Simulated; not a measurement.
# Neighbours in Al₂Au, shell by shell

Al₂Au, cubic, space group Fm3̄m (No. 225), with a = 6.011 Å. This is the relaxed structure, by r²SCAN.

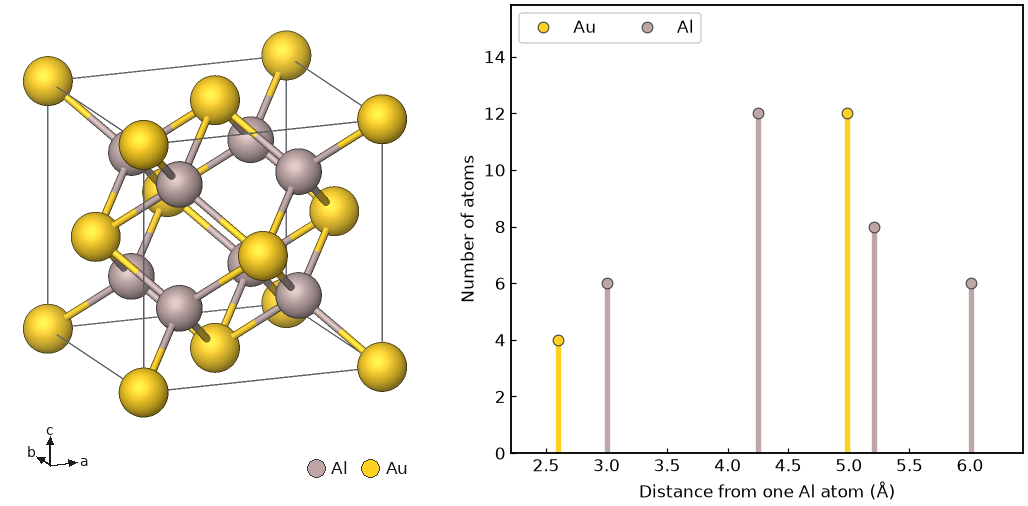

Counting outward from one Al, the atoms come in shells: 4 Au at 2.60 Å, 6 Al at 3.01 Å, 12 Al at 4.25 Å and 12 Au at 4.98 Å. These are the distances at which a pair distribution function of the crystal peaks. The nearest other Al atoms lie 3.01 Å away, 1.15 times as far as the first shell.

```
distance (Å)  element  atoms
       2.603       Au      4
       3.006       Al      6
       4.251       Al     12
       4.984       Au     12
       5.206       Al      8
       6.011       Al      6
```

Measured cost: 6.1 s on 4 threads of Arm Neoverse V2, shared host (cell relaxation, r2SCAN, Al2Au, 3 atoms, k-mesh 10×10×10, cutoff 500 eV).
